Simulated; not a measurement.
## GaP (F-43m): from the cell to its phonons

Wanted: phonon frequencies of GaP (F-43m) and what follows from them.

Method: DFT LDA, scalar-relativistic, plane waves, PAW; PAW set soft_1.

## Step 1: Set-up

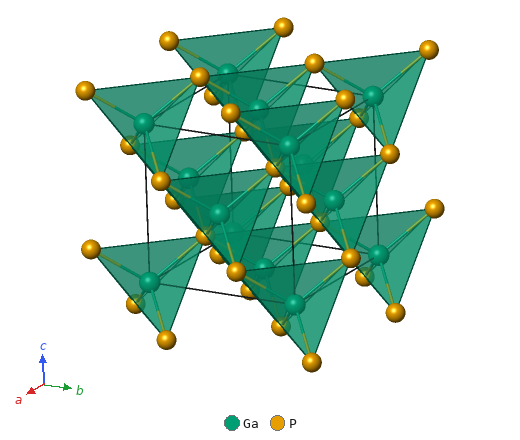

The starting structure, seen slightly off an axis (gallium teal, phosphorus orange). This picture shows the conventional cell, with its axes. Some periodic images of atoms are drawn too.

As a file:

```cif
data_structure
_symmetry_space_group_name_H-M 'F-43m'
_symmetry_Int_Tables_number 216
_cell_length_a 5.4505
_cell_length_b 5.4505
_cell_length_c 5.4505
_cell_angle_alpha 90.000
_cell_angle_beta 90.000
_cell_angle_gamma 90.000
_cell_volume 161.92
loop_
_atom_site_label
_atom_site_type_symbol
_atom_site_symmetry_multiplicity
_atom_site_Wyckoff_symbol
_atom_site_fract_x
_atom_site_fract_y
_atom_site_fract_z
_atom_site_occupancy
Ga1 Ga 4 a 0.00000 0.00000 0.00000 1
P1 P 4 d 0.25000 0.25000 0.75000 1
```

## Step 2: Bringing the structure to rest

The cell and atoms are relaxed, since residual forces and stress would shift the frequencies.

input.yaml

```yaml
crystal:
  lattice:
    - [0.0, 2.72525, 2.72525]
    - [2.72525, 0.0, 2.72525]
    - [2.72525, 2.72525, 0.0]
  atoms:
    - { symbol: Ga, position: [0.0, 0.0, 0.0] }
    - { symbol: P, position: [0.25, 0.25, 0.25] }
kpoints:
  mp_grid: { grid: [8, 8, 8] }
hamiltonian:
  xc: lda
  pseudopotentials: { kind: paw, paw: { folder: soft_1 }, xc_functional: pbe }
scf:
  occupations: { method: gaussian, width: 0.02 }
output:
  forces: true
  stress: true
  eigenvalues: true
  write_density: true
  write_potential: true
  elf: true
  volumetric_format: npy
relax:
  adjacent_minimum: "off"
  f_tol: 0.005
  max_steps: 80
  cell: { stress_tol: 0.05 }
```

The run is started by

```sh
dft run input.yaml --threads 4 --pin off --max-ram 10240MiB --backend cpu --events-out ev --progress --plain --runs-dir out
```

Numbers of over 12 decimals in the logs are rounded to 6 here.

The log of the run:

```text
Engine: dft, aarch64-unknown-linux-gnu
Pseudopotentials: kind: paw
Pseudopotential: Ga, paw, valence charge 13, recommended cutoff 420 eV (normal), soft_1/Ga.paw
Pseudopotential: P, paw, valence charge 5, recommended cutoff 420 eV (normal), soft_1/P.paw
Functional definition: SPW92
  exchange = slater_x
  correlation = pw_c
Crystal: 2 atoms, lattice volume = 40.481 Å³
Basis set: ecut = 420 eV, 749 PW (Γ)
Bands: 13, of which v1, the nominal top of the filled ones, is band 9 counted from 1 (8 counted from 0)
Symmetry: 24 space group operations
Space group: F-43m (ITA 216), of the structure as read, at distance tolerance 3.4e-5 Å
k-points: 29 of 512 (time reversal used)
Non-local potential: Ga, projectors of the file, l = 0: 2, l = 1: 2, l = 2: 3, l = 3: 1
Non-local potential: P, projectors of the file, l = 0: 2, l = 1: 2, l = 2: 1
PAW form: soft (Blöchl's): semilocal exchange-correlation on the pseudo side does not see the compensation charge
PAW frozen core: Ga, regenerated for the run's functional, and the local potential with it (the file was generated under x = pbe(κ = 0.804, μ = 0.219515), c = pbe(β = 0.066725))
PAW frozen core: P, regenerated for the run's functional, and the local potential with it (the file was generated under x = pbe(κ = 0.804, μ = 0.219515), c = pbe(β = 0.066725))
PAW one-centre angular grid: Ga, 590 points (default); XC on 64 Gauss nodes
PAW one-centre angular grid: P, 110 points (default); XC on 64 Gauss nodes
Initial density: superposition of atomic densities (chi_scale 0.1, normalization cell, long waves kept (reshape's long-wave potential 0.00 eV rms))
Initial wavefunctions: pseudopotential atomic-orbital guess
Functional: x = slater, c = lda
SCF iter   1: F=—  HF=-4433.942921 eV  |F-HF|=—  |Δ(HF+E_count)|=         —  Δρ=4.35e-2  dr2=6.36e-1  ethr=3.10e-3  ⟨swp⟩=6.3  Hψ=2610  notcnv=0
preconditioner: auto → none  [insulator: Δε(μ)=1.791 eV  Ē_g=15.372 eV  σ=0.020 eV  W_gap=1.00  n_scr=14 (ndim 8)  ℏωp=24.8 eV  f_vac=0.000  D(μ)=0.00/eV (n_scr^D=0)  ε∞_Penn≈3.6]
SCF iter   2: F=—  HF=-4433.776758 eV  |F-HF|=—  |Δ(HF+E_count)|=   1.66e-1  Δρ=1.99e-2  dr2=9.03e-2  ethr=3.10e-3  ⟨swp⟩=2.1  Hψ=747  notcnv=0
SCF iter   3: F=—  HF=-4433.763026 eV  |F-HF|=—  |Δ(HF+E_count)|=   1.37e-2  Δρ=5.15e-3  dr2=1.12e-2  ethr=5.01e-4  ⟨swp⟩=3.1  Hψ=754  notcnv=0
SCF iter   4: F=—  HF=-4433.758811 eV  |F-HF|=—  |Δ(HF+E_count)|=   4.21e-3  Δρ=2.18e-3  dr2=6.87e-4  ethr=6.20e-5  ⟨swp⟩=3.0  Hψ=847  notcnv=0
SCF iter   5: F=—  HF=-4433.758506 eV  |F-HF|=—  |Δ(HF+E_count)|=   3.05e-4  Δρ=5.05e-4  dr2=4.02e-5  ethr=3.82e-6  ⟨swp⟩=2.0  Hψ=720  notcnv=0
SCF iter   6: F=—  HF=-4433.758506 eV  |F-HF|=—  |Δ(HF+E_count)|=   2.20e-7  Δρ=2.82e-5  dr2=1.85e-7  ethr=2.24e-7  ⟨swp⟩=2.5  Hψ=484  notcnv=0
SCF iter   7: F=-4433.758506 eV  HF=-4433.758506 eV  |F-HF|=1.65e-9  |Δ(HF+E_count)|=   8.47e-8  Δρ=5.86e-6  dr2=6.79e-9  ethr=5.56e-10  ⟨swp⟩=10.5  Hψ=2961  notcnv=0
SCF 1 converged in 7 iterations: F = -4433.758506 eV  dr2 = 6.79e-9
  greatest PAW one-centre occupation: 0.994 electrons in one spin orbital (limit 2), on the Ga atom at site 0 (counted from 0), in its partial waves of l = 2
relax step   1: F+E_penalty+E_count = -4433.75850600 eV  Δ(F+E_penalty+E_count) = +0.000e0 eV  max|allowed force component| = 1.272e-16 eV/Å  Δτ_max = 0.0000 Å  P = -2.743 GPa  Ω = 40.481 Å³  (7 SCF iters, dr2 threshold 1.00e-7 eV, accepted)
Crystal: 2 atoms, lattice volume = 39.562 Å³
Initial density: handed on by an earlier stage of this run
Initial wavefunctions: those handed on with the density
iter 1 solved again at ethr=4.46e-6 eV; its pass at ethr=3.10e-3 eV (dr2=8.03e-4 eV) is discarded
SCF iter   1: F=—  HF=-4433.769372 eV  |F-HF|=—  |Δ(HF+E_count)|=         —  Δρ=1.26e-3  dr2=8.98e-4  ethr=4.46e-6  ⟨swp⟩=2.0  Hψ=2865  notcnv=0
preconditioner: auto → none  [insulator: Δε(μ)=1.470 eV  Ē_g=15.589 eV  σ=0.020 eV  W_gap=1.00  n_scr=14 (ndim 8)  ℏωp=25.0 eV  f_vac=0.002  D(μ)=0.00/eV (n_scr^D=0)  ε∞_Penn≈3.6]
SCF iter   2: F=—  HF=-4433.769084 eV  |F-HF|=—  |Δ(HF+E_count)|=   2.88e-4  Δρ=4.54e-4  dr2=8.32e-5  ethr=4.46e-6  ⟨swp⟩=2.0  Hψ=480  notcnv=0
SCF iter   3: F=—  HF=-4433.769068 eV  |F-HF|=—  |Δ(HF+E_count)|=   1.59e-5  Δρ=1.31e-4  dr2=6.40e-6  ethr=4.62e-7  ⟨swp⟩=2.5  Hψ=497  notcnv=0
SCF iter   4: F=—  HF=-4433.769067 eV  |F-HF|=—  |Δ(HF+E_count)|=   9.98e-7  Δρ=4.69e-5  dr2=4.47e-7  ethr=3.56e-8  ⟨swp⟩=2.0  Hψ=638  notcnv=0
SCF iter   5: F=-4433.769067 eV  HF=-4433.769067 eV  |F-HF|=1.04e-8  |Δ(HF+E_count)|=   1.73e-7  Δρ=1.40e-5  dr2=4.69e-8  ethr=1.11e-9  ⟨swp⟩=11.0  Hψ=3064  notcnv=0
SCF 2 converged in 5 iterations: F = -4433.769067 eV  dr2 = 4.69e-8
  Residual-converged pass: ⟨swp⟩=1.0  Hψ=494  notcnv=0  max |occ|·‖R‖ = 7.0e-9 eV (tolerance 1.0e-8 eV)  dr2=4.69e-8  dr2_onsite=1.67e-8  max |Δocc| = 0.0e0
relax step   2: F+E_penalty+E_count = -4433.76906728 eV  Δ(F+E_penalty+E_count) = -1.056e-2 eV  max|allowed force component| = 3.412e-17 eV/Å  Δτ_max = 0.0000 Å  P = -0.860 GPa  Ω = 39.562 Å³  energy of the carried Pulay correction = +1.152e-4 eV  (5 SCF iters, dr2 threshold 2.00e-7 eV, accepted)
Crystal: 2 atoms, lattice volume = 39.156 Å³
iter 1 solved again at ethr=9.49e-7 eV; its pass at ethr=3.10e-3 eV (dr2=1.71e-4 eV) is discarded
SCF iter   1: F=—  HF=-4433.770216 eV  |F-HF|=—  |Δ(HF+E_count)|=         —  Δρ=5.78e-4  dr2=1.87e-4  ethr=9.49e-7  ⟨swp⟩=2.6  Hψ=2768  notcnv=0
preconditioner: auto → none  [insulator: Δε(μ)=1.438 eV  Ē_g=15.633 eV  σ=0.020 eV  W_gap=1.00  n_scr=14 (ndim 8)  ℏωp=25.2 eV  f_vac=0.002  D(μ)=0.00/eV (n_scr^D=0)  ε∞_Penn≈3.6]
SCF iter   2: F=—  HF=-4433.770157 eV  |F-HF|=—  |Δ(HF+E_count)|=   5.89e-5  Δρ=2.09e-4  dr2=1.74e-5  ethr=9.49e-7  ⟨swp⟩=2.0  Hψ=479  notcnv=0
SCF iter   3: F=—  HF=-4433.770154 eV  |F-HF|=—  |Δ(HF+E_count)|=   3.49e-6  Δρ=6.37e-5  dr2=1.52e-6  ethr=9.69e-8  ⟨swp⟩=2.3  Hψ=499  notcnv=0
SCF iter   4: F=-4433.770154 eV  HF=-4433.770154 eV  |F-HF|=1.87e-7  |Δ(HF+E_count)|=   2.59e-7  Δρ=2.50e-5  dr2=1.22e-7  ethr=1.11e-9  ⟨swp⟩=12.2  Hψ=3447  notcnv=0
SCF 3 converged in 4 iterations: F = -4433.770154 eV  dr2 = 1.22e-7
  Residual-converged pass: ⟨swp⟩=1.1  Hψ=495  notcnv=0  max |occ|·‖R‖ = 7.0e-9 eV (tolerance 1.0e-8 eV)  dr2=1.22e-7  dr2_onsite=1.27e-7  max |Δocc| = 0.0e0
relax step   3: F+E_penalty+E_count = -4433.77015352 eV  Δ(F+E_penalty+E_count) = -1.086e-3 eV  max|allowed force component| = 3.007e-17 eV/Å  Δτ_max = 0.0000 Å  P = +0.052 GPa  Ω = 39.156 Å³  energy of the carried Pulay correction = +1.669e-4 eV  (4 SCF iters, dr2 threshold 2.00e-7 eV, accepted)
[...]
relax step   4: F+E_penalty+E_count = -4433.77015442 eV  Δ(F+E_penalty+E_count) = -8.996e-7 eV  max|allowed force component| = 3.643e-17 eV/Å  Δτ_max = 0.0000 Å  P = +0.000 GPa  Ω = 39.178 Å³  energy of the carried Pulay correction = +1.640e-4 eV  (4 SCF iters, dr2 threshold 6.84e-9 eV, accepted)
Initial wavefunctions: pseudopotential atomic-orbital guess (no wavefunctions were taken with the density)
iter 1 solved again at ethr=1.39e-6 eV; its pass at ethr=3.10e-3 eV (dr2=2.51e-4 eV) is discarded
SCF iter   1: F=—  HF=-4433.769989 eV  |F-HF|=—  |Δ(HF+E_count)|=         —  Δρ=3.13e-5  dr2=1.16e-7  ethr=1.39e-6  ⟨swp⟩=2.8  Hψ=3600  notcnv=0
eigensolver tolerance schedule: the retry pair's looser diagonalisation over-reported the residual by 2160.95 of it (diagonalisation noise at 33.01 of the residual, at the tolerance the schedule requests for it); recorded, not acted on — ethr = c·dr2/N_el stays at c = 1.0e-1
SCF iter   2: F=—  HF=-4433.769989 eV  |F-HF|=—  |Δ(HF+E_count)|=   7.98e-7  Δρ=2.54e-5  dr2=1.06e-7  ethr=6.44e-10  ⟨swp⟩=3.4  Hψ=801  notcnv=0
SCF iter   3: F=—  HF=-4433.769989 eV  |F-HF|=—  |Δ(HF+E_count)|=   1.41e-8  Δρ=6.33e-6  dr2=2.06e-8  ethr=5.91e-10  ⟨swp⟩=2.0  Hψ=636  notcnv=0
SCF iter   4: F=—  HF=-4433.769989 eV  |F-HF|=—  |Δ(HF+E_count)|=   2.05e-8  Δρ=8.03e-7  dr2=9.74e-11  ethr=1.14e-10  ⟨swp⟩=2.0  Hψ=638  notcnv=0
SCF iter   5: F=-4433.769989 eV  HF=-4433.769989 eV  |F-HF|=9.09e-13  |Δ(HF+E_count)|=  1.00e-11  Δρ=1.75e-7  dr2=5.34e-12  ethr=1.00e-12  ⟨swp⟩=7.9  Hψ=2213  notcnv=0
SCF 5 converged in 5 iterations: F = -4433.769989 eV  dr2 = 5.34e-12
relax step   5: F+E_penalty+E_count = -4433.76998868 eV  Δ(F+E_penalty+E_count) = +1.657e-4 eV  max|allowed force component| = 4.337e-17 eV/Å  Δτ_max = 0.0000 Å  P = -0.001 GPa  Ω = 39.178 Å³  stress off target by 1.12e-3 GPa  SCF on the basis re-selected at this cell (its energy is not comparable with the rows above)  (5 SCF iters)
basis re-selected at this cell: Δ(F+E_penalty+E_count) = +1.657e-4 eV, ΔP = -0.002 GPa vs the last step (what re-selecting the basis moved, of the pressure what is left beyond the Pulay correction that the steps carried, after the strain that the cell walked since its last selection, with what the two solves' SCF thresholds leave and, on support functions, any second-order correction that the steps lacked; it is no m [...]
SCF converged after 5 iterations
Free energy (F): -4433.769989 eV
Harris-Foulkes:  -4433.769989 eV  (|F-HF|=9.09e-13)
Internal energy: -4433.769989 eV  (E = F + TS)
E sigma→0 (E₀):  -4433.769989 eV
Fermi energy:    7.961660 eV
--- Per-component energies (eV) ---
  E_band       = -58.601951
  E_kinetic    = 182.113096
  E_local      = -1658.795338  (includes V_loc(G=0)·N_el)
  E_nonlocal   = -57.270869
  E_hartree    = 1006.425459
  E_xc         = -135.942082
  E_vxc        = -118.581421  (∫ρ·V_xc dr)
  E_paw        = -2445.114668  (= ΣΔE_a)
  E_vpaw       = -418.918164  (= ΣTr[D̂ρ^β])
  E_aug_tail   = -0.000182  (compensation charges beyond the density's cutoff)
  E_ewald      = -1327.031238
  E_core_change = 1.845833  (= ΣΔE_core)
  E_smearing   = -0.000000  (= −TS)
  E_closure    = 0.000000  (closes the sum)
  Σ components = -4433.769989   (vs F -4433.769989, Δ=0.00e0)
--- Forces (eV/Å), atoms counted from 1 ---
  atom   1  Ga     0.00000000     0.00000000     0.00000000
  atom   2  P     -0.00000000     0.00000000     0.00000000
  max |Σ_I F_I| component: 1.54e-16 eV/Å
--- Stress (GPa, compression-positive) ---
       -0.001125       0.000000       0.000000
        0.000000      -0.001125       0.000000
        0.000000       0.000000      -0.001125
  P = ⅓ Tr σ = -0.0011 GPa (-0.011 kbar)
--- Band table (eV; the first three rows and the last of 29) ---
  k-point 0: bands = [... 5 lower, -5.5218, 7.2465, 7.2465, 7.2465, 9.1264, 11.0243, 11.0243, 11.0243]
  k-point 1: bands = [... 5 lower, -5.3106, 5.5643, 7.0000, 7.0000, 9.7031, 11.3918, 11.3918, 11.6614]
  k-point 2: bands = [... 5 lower, -4.7103, 3.2370, 6.5427, 6.5427, 9.3482, 11.9111, 11.9111, 13.5939]
  k-point 28: bands = [... 5 lower, -2.2607, 0.4620, 3.4688, 3.6118, 11.8454, 12.1517, 13.2438, 13.3036]
--- Relaxed structure (4 steps of the walk, 4 accepted, 1 SCFs on fresh bases) ---
  F+E_penalty+E_count = -4433.76998868 eV   max|allowed force component| = 4.337e-17 eV/Å   (the final SCF, on the basis selected at the relaxed cell)
  cell:  # Å, volume = 39.1785 Å³
    - [0, 2.695706, 2.695706]
    - [2.695706, 0, 2.695706]
    - [2.695706, 2.695706, 0]
  atoms:
    - { symbol: Ga, position: [0, 0, 0] }
    - { symbol: P, position: [0.250000, 0.250000, 0.250000] }
```

Elapsed: 3.2 s, on 4 threads of Arm Neoverse V1, shared host; peak memory 0.32 GiB; 11 s of CPU time.

Relaxation path:

```tsv
step	energy less that of the first step (eV)	largest force component (eV/Å)	pressure (GPa)	volume (Å³)
1	0.0000	0.0000	-2.74	40.48
2	-0.0106	0.0000	-0.86	39.56
3	-0.0116	0.0000	0.05	39.16
4	-0.0116	0.0000	0.00	39.18
5*	-0.0115	0.0000	0.00	39.18
```

Relaxation steps marked * repeat the geometry before them on a plane-wave basis chosen anew for their cell, so energy and pressure can jump there.

The run keeps the 24 symmetry operations that it works with, so distortions that break them were not tested.

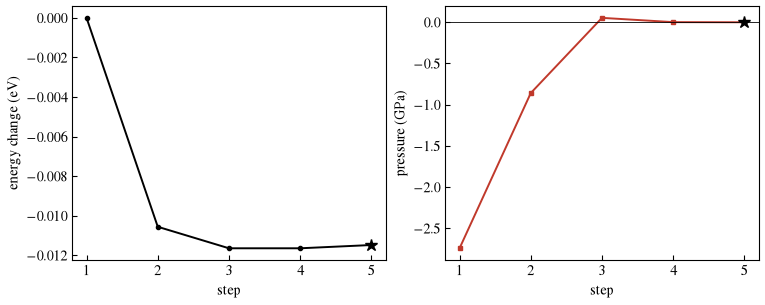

Energy and pressure along the relaxation. Stars mark steps on a basis chosen anew.

```tsv
conventional cell, symmetrised	before	after	change
a (Å)	5.451	5.391	-1.1 %
b (Å)	5.451	5.391	-1.1 %
c (Å)	5.451	5.391	-1.1 %
volume (Å³/atom)	20.24	19.59	-3.2 %
```

The relaxed structure:

```
Ga P
1.0
     0.00000    2.69571    2.69571
     2.69571    0.00000    2.69571
     2.69571    2.69571    0.00000
Ga P
1 1
Direct
  0.00000 0.00000 0.00000
  0.25000 0.25000 0.25000
```

Numbers from this step:

```yaml
pressure: -0.001125 GPa
gap_on_the_k_mesh: 1.430 eV
volume_per_atom: 19.59 Å³
direct_gap_on_mesh: 1.880 eV
```

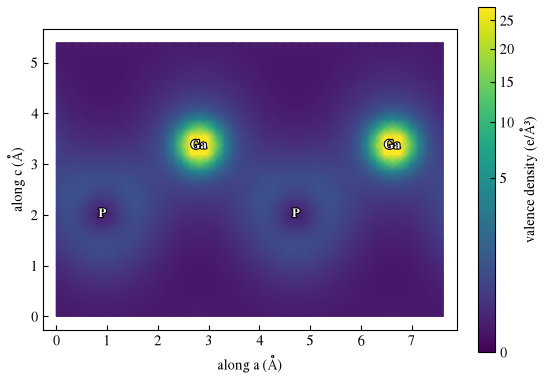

Valence density in the ac plane of a cell with a along [110], b along [-110] and c along [001] of the cube at fractional y = 0.000, with atoms of Ga and P within 0.2 Å of it. It is the smooth field of the valence electrons, not physical close to the nuclei. The map starts off the cell's origin, so that atoms lie inside it. The colour scale is stretched toward low values.

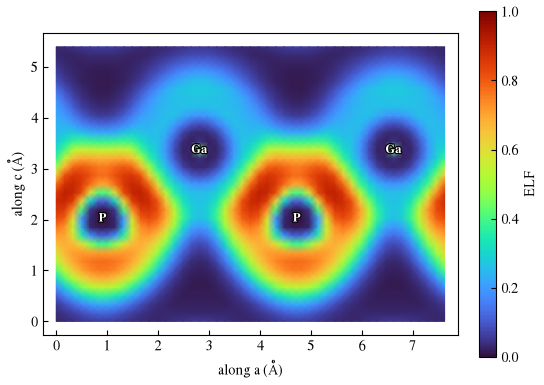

ELF in the ac plane of a cell with a along [110], b along [-110] and c along [001] of the cube at fractional y = 0.000, with atoms of Ga and P within 0.2 Å of it. It is the smooth field of the valence electrons, not physical close to the nuclei. The map starts off the cell's origin, so that atoms lie inside it.

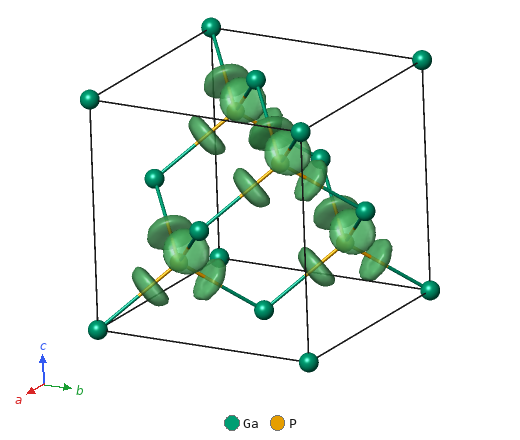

Surface of ELF = 0.83. Bonds to atoms that aren't drawn are left out.

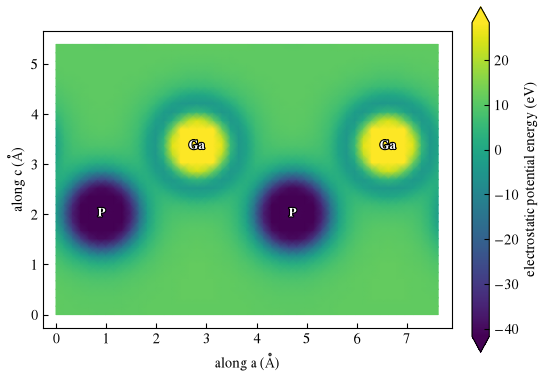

Electrostatic potential energy in the ac plane of a cell with a along [110], b along [-110] and c along [001] of the cube at fractional y = 0.000, with atoms of Ga and P within 0.2 Å of it. With pseudopotentials it is smooth inside the atoms' cores, unlike the true potential. The map starts off the cell's origin, so that atoms lie inside it.

In this step the volume went from 20.24 to 19.59 Å³/atom.

## Step 3: Tight relaxation, k-mesh 8×8×8

Phonons need a cell at rest on their own settings, so the relaxation is repeated with tight tolerances on forces and stress on the k mesh and occupations of the first response run.

input.yaml, the sections that differ from step 2:

```yaml
crystal:
  lattice:
    - [0.0, 2.6957056715, 2.6957056715]
    - [2.6957056715, 0.0, 2.6957056715]
    - [2.6957056715, 2.6957056715, 0.0]
  atoms:
    - { symbol: Ga, position: [0.0, 0.0, 0.0] }
    - { symbol: P, position: [0.25, 0.25, 0.25] }
scf:
  occupations: { method: fixed }
output:
  forces: true
  stress: true
  eigenvalues: true
relax:
  adjacent_minimum: "off"
  f_tol: 0.001
  max_steps: 60
  cell: { stress_tol: 0.01 }
# kpoints, hamiltonian: as in step 2
```

The log of the run:

```text
[...]
Crystal: 2 atoms, lattice volume = 39.178 Å³
Basis set: ecut = 420 eV, 749 PW (Γ)
Bands: 13, of which v1, the nominal top of the filled ones, is band 9 counted from 1 (8 counted from 0)
Symmetry: 24 space group operations
[...]
k-points: 29 of 512 (time reversal used)
[...]
k-point 28: bands = [... 5 lower, -2.2607, 0.4620, 3.4688, 3.6118, 11.8454, 12.1517, 13.2438, 13.3036]
--- Relaxed structure (1 steps of the walk, 1 accepted, 1 SCFs on fresh bases) ---
[...]
cell:  # Å, volume = 39.1785 Å³
    - [0.0, 2.6957056715, 2.6957056715]
    - [2.6957056715, 0.0, 2.6957056715]
    - [2.6957056715, 2.6957056715, 0.0]
  atoms:
    - { symbol: Ga, position: [0.0, 0.0, 0.0] }
    - { symbol: P, position: [0.25, 0.25, 0.25] }
[key lines of the parts left out:]
SCF converged after 6 iterations
Free energy (F): -4433.769989 eV
Fermi energy:    7.246466 eV
P = ⅓ Tr σ = -0.0011 GPa (-0.011 kbar)
```

Elapsed: 1.4 s, on 4 threads; peak memory 0.31 GiB; 4.5 s of CPU time.

Little changed from the start: no atom moved by 0.005 Å and no cell edge by 0.1 %.

This step gave:

```yaml
pressure: -0.001119 GPa
```

The forces vanish by symmetry and the pressure is -0.001 GPa, within the tolerances set. The cell now holds 19.59 Å³/atom.

## Step 4: A first phonon run

The phonons are first tried on the mesh that the gap suggested.

input.yaml: that of step 3 with these lines changed.

```diff
@@ -16,9 +16,7 @@
 output:
-  forces: true
-  stress: true
   eigenvalues: true
-relax:
-  adjacent_minimum: "off"
-  f_tol: 0.001
-  max_steps: 60
-  cell: { stress_tol: 0.01 }
+phonons:
+  method: dfpt
+  dielectric: true
+  rigid_motions: translations
+  raman: true
```

The log of the run:

```text
[...]
Crystal: 2 atoms, lattice volume = 39.178 Å³
Basis set: ecut = 420 eV, 749 PW (Γ), exchange–correlation on 54×54×54 points (8 copies of the dense FFT grid, shifted against one another)
Bands: 13, of which v1, the nominal top of the filled ones, is band 9 counted from 1 (8 counted from 0)
Symmetry: 24 space group operations
k-points: 95 of 512 (irreducible under 4 space group operations, time reversal used)
[...]
ω (cm⁻¹)  modes    IR ((D/Å)²/amu)  static Raman (Å⁴/amu)  depolarisation
        365.08      2             9.0131               172.0054           0.750
        395.41      1             4.5065               220.4768           0.750
  optical modes at Γ + LO–TO along q̂ = [0.0000, 0.0000, 1.0000]:
      ω (cm⁻¹)  modes    IR ((D/Å)²/amu)  static Raman (Å⁴/amu)  depolarisation
        365.08      2             9.0131               172.0054           0.750
        395.41      1             4.5065               220.4768           0.750
[key lines of the parts left out:]
SCF converged after 8 iterations
Free energy (F): -4433.769989 eV
Fermi energy:    7.246465 eV
```

Run time: 64 s. Hardware: 4 threads; peak memory 0.81 GiB.

This step gave:

```yaml
sum_rule_residual_before_enforcement: 1.16e-4 eV/Å²
miss_of_the_charge_sum_rule: 8.54e-5 e
estimated_error_of_the_dielectric_tensor: 0.02921
estimated_error_of_the_born_charges: 0.01356 e
point_group: -43m
highest_optical_mode_at_the_zone_centre_no_lo_to_term: 365.1 cm⁻¹
lowest_optical_zone_centre_mode: 365.1 cm⁻¹
mean_high_frequency_dielectric_constant: 10.64
largest_born_charge_third_of_the_trace: 2.047 e
mean_static_dielectric_constant: 12.48
top_of_the_zone_centre_spectrum_with_the_field: 395.4 cm⁻¹
```

The highest optical mode at Γ without the field comes at 365.1 cm⁻¹, but the log warns of the mesh: “the force constants stand on the 8×8×8 k-mesh, whose period is 10.77 times the interband length at k = (0.0000, 0.0000, 0.0000), direct gap 1.880 eV, under 14: take them and everything formed from them as unconverged”.

(Part 1 of 3 ends here.)

[Logs are printed without paths, hosts, clocks, repeated set-up lines and the standing remarks that a program may print on its own settings, such as how far it seeks lower states.]

[Hosts, paths, dates, database ids (printed as entryN), source tags and the programs' standing remarks are cut or masked in the printed files.]
